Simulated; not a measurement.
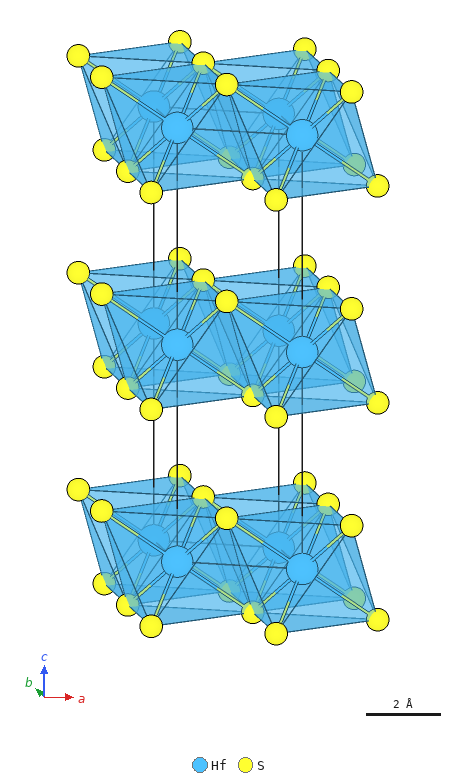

The structure as given in the input (polyhedral view of the cell of the calculation, seen slightly off an axis; polyhedra are completed across the faces of the cell).

Run report: HfS2, single-point calculation

System: HfS2 (6 atoms in the cell).
Method: DFT, PBEsol, plane waves, PAW, no spin polarisation.

The structure derives from a Materials Project entry.

**Log**
```
scf.n_extra_bands = 4 over 38 filled bands (N_el = 76.0): the run solves 42 bands
Engine: dft, x86_64-unknown-linux-gnu
Pseudopotentials: kind: paw
Pseudopotential: Hf, paw, valence charge 26, recommended cutoff 420 eV (normal), Hf.paw
Pseudopotential: S, paw, valence charge 6, recommended cutoff 420 eV (normal), S.paw
Functional definition: PBEsol
  exchange = pbesol_x
  correlation = pbesol_c
Crystal: 6 atoms, lattice volume = 132.906 Å³
Basis set: ecut = 420 eV, 2559 PW (Γ), exchange–correlation on 50×50×160 points (8 copies of the dense FFT grid, shifted against one another)
Bands: 42, of which v1, the nominal top of the filled ones, is band 38 counted from 1 (37 counted from 0)
Symmetry: 24 space group operations
Space group: P-3m1 (ITA 164), of the structure as read, at distance tolerance 5.1e-5 Å
k-points: 38 of 288
Non-local potential: Hf, projectors of the file, l = 0: 3, l = 1: 2, l = 2: 2, l = 3: 3
Non-local potential: S, projectors of the file, l = 0: 2, l = 1: 2, l = 2: 2
PAW form: soft (Blöchl's): semilocal exchange-correlation on the pseudo side does not see the compensation charge
PAW frozen core: Hf, regenerated for the run's functional, and the local potential with it (the file was generated under x = pbe(κ = 0.804, μ = 0.2195149727645171), c = pbe(β = 0.06672455060314922))
PAW frozen core: S, regenerated for the run's functional, and the local potential with it (the file was generated under x = pbe(κ = 0.804, μ = 0.2195149727645171), c = pbe(β = 0.06672455060314922))
PAW one-centre angular grid: Hf, 590 points (default); XC on 64 Gauss nodes
PAW one-centre angular grid: S, 110 points (default); XC on 64 Gauss nodes
Initial density: superposition of atomic densities (neutral atoms: chi_scale 0, normalization atom), corrected by the library's trained network
Initial wavefunctions: pseudopotential atomic-orbital guess
Functional: x = pbesol(κ = 0.804, μ = 0.12345679012345678), c = pbesol(β = 0.046)
SCF iter   1: F=—  HF=-34745.165160 eV  |F-HF|=—  |Δ(HF+E_count)|=         —  Δρ=5.50e-3  dr2=8.06e-2  ethr=1.77e-3  ⟨swp⟩=6.2  Hψ=5580  notcnv=0
preconditioner: auto → Resta (q_TF=auto, 2.486 Å⁻¹)  ε∞=6.5  [insulator: Δε(μ)=0.833 eV  Ē_g=10.610 eV  σ=0.050 eV  W_gap=1.00  n_scr=38 (ndim 8)  ℏωp=24.9 eV  f_vac=0.076  D(μ)=0.00/eV (n_scr^D=0)  ε∞_Penn≈6.5]
SCF iter   2: F=—  HF=-34745.149205 eV  |F-HF|=—  |Δ(HF+E_count)|=   1.60e-2  Δρ=1.79e-3  dr2=5.18e-3  ethr=1.06e-4  ⟨swp⟩=2.2  Hψ=2421  notcnv=0
SCF iter   3: F=—  HF=-34745.148775 eV  |F-HF|=—  |Δ(HF+E_count)|=   4.29e-4  Δρ=6.88e-4  dr2=6.47e-4  ethr=6.82e-6  ⟨swp⟩=2.0  Hψ=2713  notcnv=0
SCF iter   4: F=—  HF=-34745.148837 eV  |F-HF|=—  |Δ(HF+E_count)|=   6.18e-5  Δρ=3.60e-4  dr2=2.54e-4  ethr=8.51e-7  ⟨swp⟩=2.0  Hψ=2907  notcnv=0
SCF iter   5: F=—  HF=-34745.148896 eV  |F-HF|=—  |Δ(HF+E_count)|=   5.88e-5  Δρ=9.11e-5  dr2=1.66e-5  ethr=3.34e-7  ⟨swp⟩=2.0  Hψ=2687  notcnv=0
SCF iter   6: F=—  HF=-34745.148922 eV  |F-HF|=—  |Δ(HF+E_count)|=   2.61e-5  Δρ=2.99e-5  dr2=2.07e-6  ethr=2.19e-8  ⟨swp⟩=2.0  Hψ=3040  notcnv=0
SCF iter   7: F=—  HF=-34745.148925 eV  |F-HF|=—  |Δ(HF+E_count)|=   2.60e-6  Δρ=8.84e-6  dr2=1.31e-7  ethr=2.73e-9  ⟨swp⟩=2.0  Hψ=2588  notcnv=0
SCF iter   8: F=-34745.148925 eV  HF=-34745.148925 eV  |F-HF|=1.65e-8  |Δ(HF+E_count)|=   8.90e-8  Δρ=3.39e-6  dr2=2.31e-8  ethr=1.32e-10  ⟨swp⟩=4.2  Hψ=5893  notcnv=0
SCF 1 converged in 8 iterations: F = -34745.148925 eV  dr2 = 2.31e-8
  greatest PAW one-centre occupation: 0.998 electrons in one spin orbital (limit 2), on the Hf atom at site 1 (counted from 0), in its partial waves of l = 3
SCF converged after 8 iterations
Free energy (F): -34745.148925 eV
Harris-Foulkes:  -34745.148925 eV  (|F-HF|=1.65e-8)
Internal energy: -34745.148925 eV  (E = F + TS)
E sigma→0 (E₀):  -34745.148925 eV
Fermi energy:    9.500821 eV
--- Per-component energies (eV) ---
  E_band       = -413.912543
  E_kinetic    = 1270.010218
  E_local      = -16557.222584  (includes V_loc(G=0)·N_el)
  E_nonlocal   = -2361.554971
  E_hartree    = 7646.364334
  E_xc         = -979.507464
  E_vxc        = -880.862851  (∫ρ·V_xc dr)
  E_paw        = -15949.869329  (= ΣΔE_a)
  E_vpaw       = 2822.978499  (= ΣTr[D̂ρ^β])
  E_aug_tail   = 0.000004  (compensation charges beyond the density's cutoff)
  E_ewald      = -7816.119112
  E_core_change = 2.749980  (= ΣΔE_core)
  E_smearing   = -0.000000  (= −TS)
  E_closure    = -0.000000  (closes the sum)
  Σ components = -34745.148925   (vs F -34745.148925, Δ=0.00e0)
--- Forces (eV/Å), atoms counted from 1 ---
  atom   1  Hf     0.00000000    -0.00000000    -0.00000000
  atom   2  Hf     0.00000000     0.00000000    -0.00000000
  atom   3  S     -0.00000000     0.00000000     0.00174770
  atom   4  S     -0.00000000     0.00000000     0.00174770
  atom   5  S      0.00000000    -0.00000000    -0.00174770
  atom   6  S      0.00000000    -0.00000000    -0.00174770
  max |Σ_I F_I| component: 1.39e-17 eV/Å
--- Stress (GPa, compression-positive) ---
        0.004348      -0.000000       0.000000
       -0.000000       0.004348       0.000000
        0.000000       0.000000      -0.013029
  P = ⅓ Tr σ = -0.0014 GPa (-0.014 kbar)
--- Band table (eV; the first three rows and the last of 38) ---
  k-point 0: bands = ["-52.8362", "-52.8362", "-21.5439", "-21.5437", "-21.4237", "-21.4237", "-21.4237", "-21.4237", "-4.1461", "-3.9261", "-3.1224", "-3.0077", "-2.8010", "-2.8009", "-2.7815", "-2.7815", "-2.7815", "-2.7815", "-2.7705", "-2.7705", "-2.7704", "-2.7704", "-2.7597", "-2.7597", "-2.4324", "-2.1658", "4.1511", "5.2516", "6.2617", "6.2617", "6.2970", "6.2970", "7.1604", "8.9138", "8.9138", "8.9997", "9.0359", "9.0359", "10.9380", "10.9380", "10.9775", "10.9775"]
  k-point 1: bands = ["-52.8362", "-52.8362", "-21.5438", "-21.5438", "-21.4237", "-21.4237", "-21.4237", "-21.4237", "-4.0491", "-4.0491", "-3.0499", "-3.0499", "-2.8009", "-2.8009", "-2.7815", "-2.7815", "-2.7815", "-2.7815", "-2.7704", "-2.7704", "-2.7704", "-2.7704", "-2.7597", "-2.7597", "-2.3038", "-2.3038", "4.5966", "4.5966", "6.2791", "6.2791", "6.2791", "6.2791", "8.1150", "8.1150", "8.9742", "8.9742", "8.9742", "8.9742", "10.9579", "10.9579", "10.9579", "10.9579"]
  k-point 2: bands = ["-52.8357", "-52.8356", "-21.5410", "-21.5407", "-21.4389", "-21.4389", "-21.4271", "-21.4271", "-4.0633", "-3.8449", "-3.1123", "-3.0016", "-2.8001", "-2.8001", "-2.7805", "-2.7805", "-2.7785", "-2.7776", "-2.7713", "-2.7713", "-2.7707", "-2.7706", "-2.7615", "-2.7615", "-2.4381", "-2.1833", "4.2564", "5.3296", "5.9501", "6.1439", "6.3073", "6.3399", "7.5239", "8.3898", "8.4710", "8.7039", "8.8097", "9.0341", "10.9647", "11.0072", "11.2127", "11.2435"]
  k-point 37: bands = ["-52.8275", "-52.8275", "-21.5770", "-21.5770", "-21.5770", "-21.5770", "-21.4938", "-21.4938", "-2.9120", "-2.9120", "-2.9120", "-2.9120", "-2.7890", "-2.7890", "-2.7870", "-2.7870", "-2.7793", "-2.7793", "-2.7793", "-2.7793", "-2.7644", "-2.7644", "-2.3405", "-2.3405", "-2.3405", "-2.3405", "5.0721", "5.0721", "5.3185", "5.3185", "5.3185", "5.3185", "7.0070", "7.0070", "7.0070", "7.0070", "7.0785", "7.0785", "11.7368", "11.7368", "12.5327", "12.5327"]
```

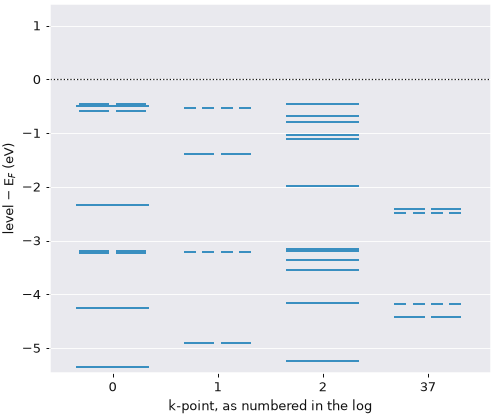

Kohn–Sham levels near the Fermi level (dotted) at the few k-points that the log prints; levels within 0.02 eV of each other stand side by side. Among these points the highest filled and lowest empty levels are 1.90 eV apart; the gap on the full mesh, 0.93 eV, has an edge at a point that isn't printed.

This output came from the following input.

**The input**
```yaml
crystal:
  lattice:
    - [3.5922573129, 0.0, 0.0]
    - [-1.7961286565, 3.1109860899, 0.0]
    - [0.0, 0.0, 11.8926490079]
  atoms:
    - { symbol: Hf, position: [0.0, 0.0, 0.0] }
    - { symbol: Hf, position: [0.0, 0.0, 0.5] }
    - { symbol: S, position: [0.6666666667, 0.3333333333, 0.3781009694] }
    - { symbol: S, position: [0.6666666667, 0.3333333333, 0.8781009694] }
    - { symbol: S, position: [0.3333333333, 0.6666666667, 0.1218990306] }
    - { symbol: S, position: [0.3333333333, 0.6666666667, 0.6218990306] }
basis:
  ecutwfc: 420
kpoints:
  mp_grid: { grid: [12, 12, 2] }
hamiltonian:
  xc: pbesol
scf:
  occupations: { method: gaussian, width: 0.05 }
  n_extra_bands: 4
output:
  forces: true
  eigenvalues: true
  stress: true
```

Run as:
```bash
dft run input.yaml --threads 1 --pin off --max-ram 2560MiB --backend cpu --events-out ev --progress --plain --runs-dir out
```

**Key numbers**

```csv
quantity,value
outcome,converged
space group (tolerance 0.01 Å),P-3m1 (164)
electrons treated,76
free energy,−34745.1489 eV
Fermi energy,9.501 eV
gap on the k-point mesh,0.93 eV
pressure,0.00 GPa
largest force (length of the vector),0.002 eV/Å
hardware,"1 thread of AMD EPYC (Zen 5), 32 GiB of memory available, shared host"
wall time,3.4 s
peak memory,0.53 GiB
```

**Notes**

Settings chosen away from the usual ones: scf.n_extra_bands set to 4. Spin–orbit coupling is left out, which matters for Hf.
